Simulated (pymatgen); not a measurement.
# InGaCdS₄ with part of its In replaced by Al

InGaCdS₄ in the trigonal space group P3̄m1, a = 3.914 Å and c = 25.362 Å (computed by DFT). Kinematic patterns for Cu Kα radiation (1.5418 Å), with 5 %, 20 % and 40 % of the In atoms replaced at random by Al. Each pattern is scaled to its strongest line.

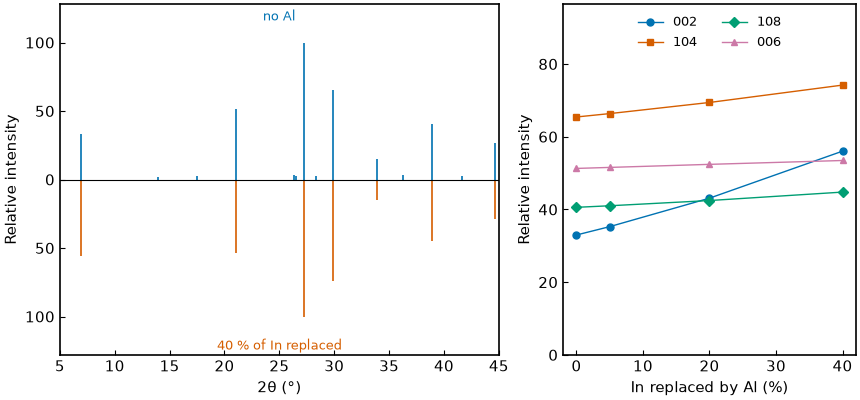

(002) at 6.97° changes most, from 33 % of the strongest line to 56 %. Al has 13 electrons, In 49, so the site scatters X-rays less strongly, and lines in which it adds to or cancels the other atoms grow or fade. The cell was kept fixed, so the lines stay where they are; in a real solid solution the lattice constants would change too and shift them. The run says nothing on whether this crystal structure is the stable one.

Run times and hardware (pymatgen, X-ray powder pattern, CdInGaS4): 4 runs, 3.9 to 5.2 s each, on 1 thread of AMD EPYC 7R43 (Zen 3), shared host.
